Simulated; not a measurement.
# Quasiparticle gap of AlAs (F-43m)

Aim: the quasiparticle gap of AlAs (F-43m), starting from HSE06.

Calculated with an electronic-structure code; HSE06, then G0W0 on it, plane waves, PAW.

**The experiments to reproduce.**

- Gap 3.018 eV: lowest direct gap at Gamma; earlier measurement quoted from literature, technique not stated; 300 K; bulk crystal (pure AlAs, literature value used as model input) (quoted in “Simultaneous Measurement of Mid-Infrared Refractive Indices in Thin-Film Heterostructures: Methodology and Results for GaAs/AlGaAs”, 2023, arxiv:2301.08293).

This is a report of a sequence of runs, with most program output left out.

In doubt: masses and optical values from hybrid runs of this build are listed as unsure (step 3), which bears on the screening that GW takes from such a start.

### 1. The starting structure

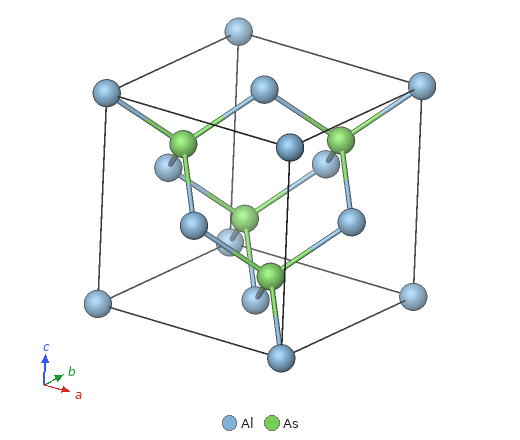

Start, viewed from a free direction; aluminium light blue, arsenic green. This picture shows the conventional cell, with its axes. Bonds to atoms that aren't drawn are left out. Some periodic images of atoms are drawn too.

The cell and positions come from the Crystallography Open Database and are kept as given unless a step says otherwise.

### 2. The starting point: HSE06

HSE06 mixes in a quarter of exact exchange at short range. Exchange couples all pairs of k points, which makes a full band path dear, so levels are read on the mesh and at chosen points.

This step: DFT, HSE06, plane waves, PAW; PAW set soft_1.

The input, input.yaml:

```yaml
crystal:
  lattice:
    - [0.0, 2.8304, 2.8304]
    - [2.8304, 0.0, 2.8304]
    - [2.8304, 2.8304, 0.0]
  atoms:
    - { symbol: Al, position: [0.0, 0.0, 0.0] }
    - { symbol: As, position: [0.25, 0.25, 0.25] }
kpoints:
  mp_grid: { grid: [4, 4, 4] }
  band_path:
    path:
      - [0.0, 0.0, 0.0]
      - [-0.5, -0.5, 0.0]
      - [-0.375, -0.375, 0.25]
      - [-0.375, 0.0, 0.375]
      - [0.0, 0.0, 0.5]
      - [-0.5, -0.25, 0.25]
    npoints: 1
hamiltonian:
  xc: hse06
  pseudopotentials: { kind: paw, paw: { folder: soft_1 } }
scf:
  occupations: { method: fixed }
  n_extra_bands: 4
output:
  eigenvalues: true
  write_density: true
  write_potential: true
  elf: true
  volumetric_format: npy
```

Run with:

```sh
> dft run input.yaml --threads 3 --pin off --max-ram 92160MiB --backend cuda --events-out ev --progress --plain --runs-dir out --devices 1 --max-vram 13GiB
```

Run time: 9.5 s. Hardware: 1 × NVIDIA H100 80GB HBM3 (shared by 6 runs) with 3 threads of AMD EPYC 7R13 (Zen 3), shared host; peak memory 1 GiB.

Numbers from this step:

```yaml
gap: 2.091 eV
valence_top_at: Γ
conduction_bottom_at: X
least_direct_gap: 2.990 eV
exact_exchange_fraction: 0.25
```

The gap is indirect, with the least direct gap 0.90 eV higher.

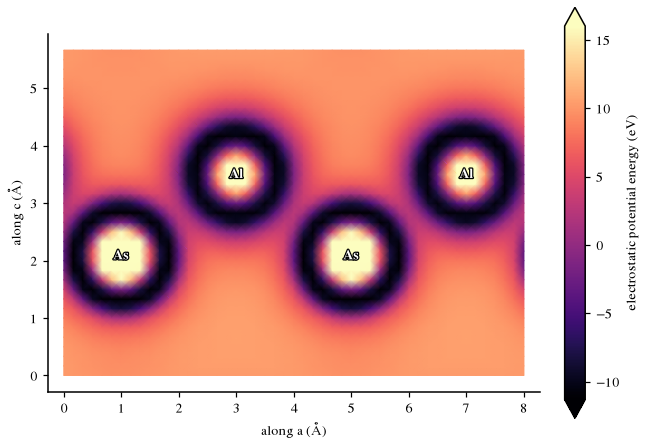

Electrostatic potential energy in the ac plane of a cell with a along [110], b along [-110] and c along [001] of the cube at fractional y = 0.000, with atoms of Al and As within 0.2 Å of it. With pseudopotentials it is smooth inside the atoms' cores, unlike the true potential. The map starts off the cell's origin, so that atoms lie inside it.

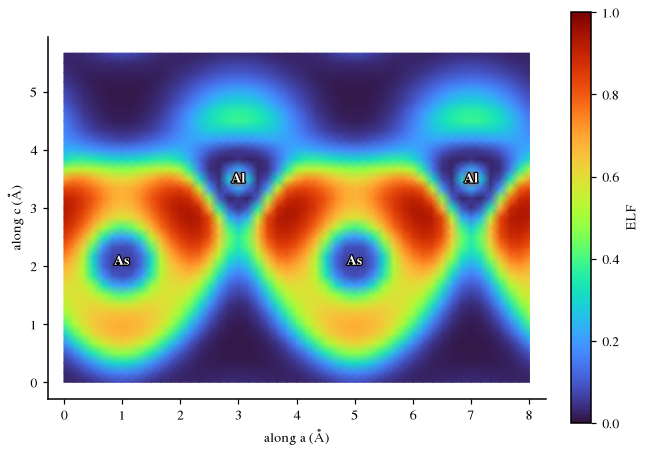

ELF in the ac plane of a cell with a along [110], b along [-110] and c along [001] of the cube at fractional y = 0.000, with atoms of Al and As within 0.2 Å of it. It is the smooth field of the valence electrons, not physical close to the nuclei. The map starts off the cell's origin, so that atoms lie inside it.

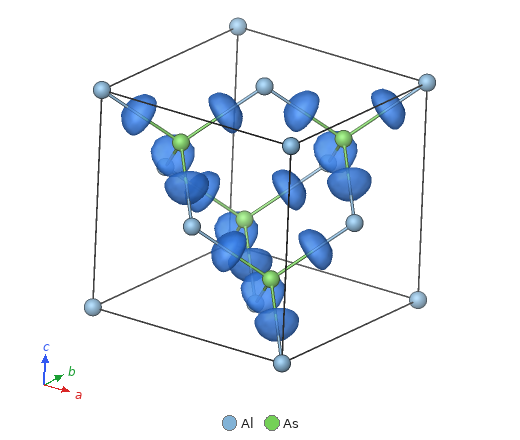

Surface of ELF = 0.85. Bonds to atoms that aren't drawn are left out.

### 3. G0W0 on the 6×6×6 mesh

G0W0 replaces the xc potential by the self-energy, built once from these orbitals. Only a window of levels is corrected, while the sums run over the empty bands that the input names. This step takes PAW set soft_1 files.

This step: G0W0 on HSE06, plane waves, PAW; PAW set soft_1.

input.yaml, the sections that differ from step 2:

```yaml
kpoints:
  mp_grid: { grid: [6, 6, 6] }
scf:
  occupations: { method: fixed }
gw:
  n_empty_bands: 135
  ecut_chi: 120
  qp_bands: [v2, c2]
  qp_kpoints: band_edges
  screening: { model: contour_deformation }
# crystal, hamiltonian: as in step 2
# output: removed
```

The job ended after 36 s (1 × NVIDIA H100 80GB HBM3 (shared by 6 runs) with 3 threads; peak memory 1.3 GiB).

Numbers from this step:

```yaml
bands_summed: 144
rpa_eps_infinity_on_this_mesh_eigenvalues: 7.545, 7.545, 7.545
plane_waves_in_the_screening_matrix: 137
q_points_in_the_mesh: 216
g0w0_gap_on_the_mesh: 2.374 eV
k_of_the_valence_top: 0, 0, 0
k_of_the_conduction_bottom: 0, -0.5, -0.5
starting_gap_on_the_mesh: 2.080 eV
z_at_the_valence_top: 0.7937
z_at_the_conduction_bottom: 0.8110
least_direct_g0w0_gap_on_the_computed_points: 3.458 eV
```

The gap on the mesh goes from 2.08 eV to 2.37 eV, a correction of +0.29 eV. Between the two edge states, bare exchange in place of the xc potential would open the gap by 4.93 eV, and correlation takes back 4.63 eV.

Limits: finite bands, cutoff and mesh; no spin-orbit coupling. v1 is the top filled band, c1 the lowest empty one. Levels before and after the correction, in eV, zero at the valence-band top of each column:

```csv
,conduction bottom,valence top
HSE06,2.08,0.00
G0W0,2.37,0.00
```

```csv
,level,occupation,energy (eV)
HSE06,Γ v2-v1,2,0.000
HSE06,Γ c1,0,2.955
HSE06,Γ c2,0,5.161
HSE06,(0 -0.5 -0.5) v2-v1,2,-2.374
HSE06,(0 -0.5 -0.5) c1,0,2.080
HSE06,(0 -0.5 -0.5) c2,0,2.994
G0W0,Γ v2-v1,2,0.000
G0W0,Γ c1,0,3.458
G0W0,Γ c2,0,5.527
G0W0,(0 -0.5 -0.5) v2-v1,2,-2.348
G0W0,(0 -0.5 -0.5) c1,0,2.374
G0W0,(0 -0.5 -0.5) c2,0,3.345
```

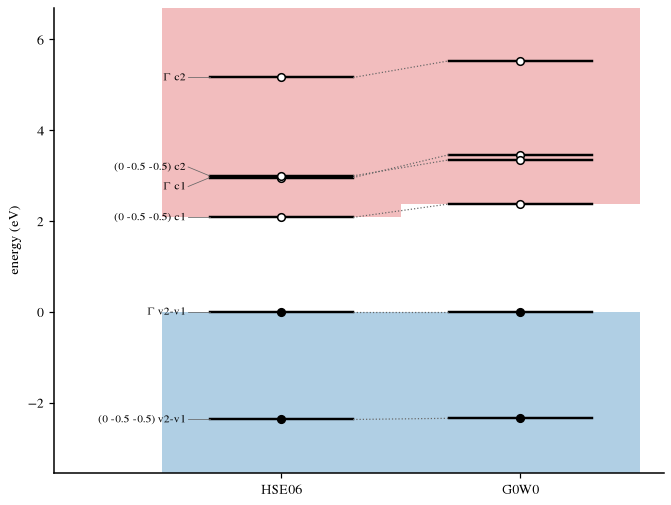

Levels before and after the correction. Shaded: valence and conduction bands. Filled marks are occupied levels, open marks empty ones.

How the two edges are built up, in eV (the quasiparticle level is the starting level plus Σx plus Σc less Vxc):

```csv
run,edge,start,Σx,Σc,Vxc,Z,QP
G0W0,valence top,5.67,-15.79,1.12,-14.33,0.79,5.33
G0W0,conduction bottom,7.75,-5.35,-3.52,-8.82,0.81,7.70
```

For a hybrid start, Vxc holds its share of exact exchange.

### 4. Results

| Item | Value |
| --- | --- |
| HSE06 gap | 2.09 eV, indirect |
| G0W0 gap on the mesh | 2.37 eV, from k = Γ to k = (0.000, -0.500, -0.500) |
| GW settings | 6×6×6 mesh, 135 empty bands, screening to 120 eV, PAW set soft_1 files |
| known limits | not at the basis limit; no spin-orbit coupling |

What this shows: G0W0 changes the gap by +0.29 eV, from 2.08 eV to 2.37 eV on the mesh: the valence edge shifts by −0.34 eV and the conduction edge by −0.05 eV on the run's own scale. Z is 0.79 and 0.81 at the edges, as usual for well-defined quasiparticles. The GW step took 36 s, about 3.8 times the 9.5 s of the HSE06 step. Bands and cutoff are finite, so the gap is not at the basis limit. The miss can reach some tenths of an eV and take either sign; the mesh is an error of its own. Against experiment, by G0W0@HSE06: the direct gap of 3.46 eV lies +0.44 eV from the measured 3.018 eV (direct, 300 K, quoted 2023). An exciton line or allowed optical edge lies below the quasiparticle gap by the binding energy; a forbidden edge can push the onset above it. The calculation has static nuclei and no excitons; a measured gap holds zero-point and thermal motion, which mostly lowers it. The many-body steps are scalar-relativistic: spin-orbit coupling is not in them.

[Paths, hosts, dates, memory and timing lines, banners, echoed tables and standing remarks are left out of the program output.]

[Logs are printed without paths, hosts, clocks, repeated set-up lines and the standing remarks that a program may print on its own settings, such as how far it seeks lower states.]

[Runs of the session that timed out or met a known fault of the program may be left out.]

[Cells called generated may have been cut or substituted from an entry of the Crystallography Open Database or the Materials Project.]

[Hosts, paths, dates, database ids (printed as entryN), source tags and the programs' standing remarks are cut or masked in the printed files.]
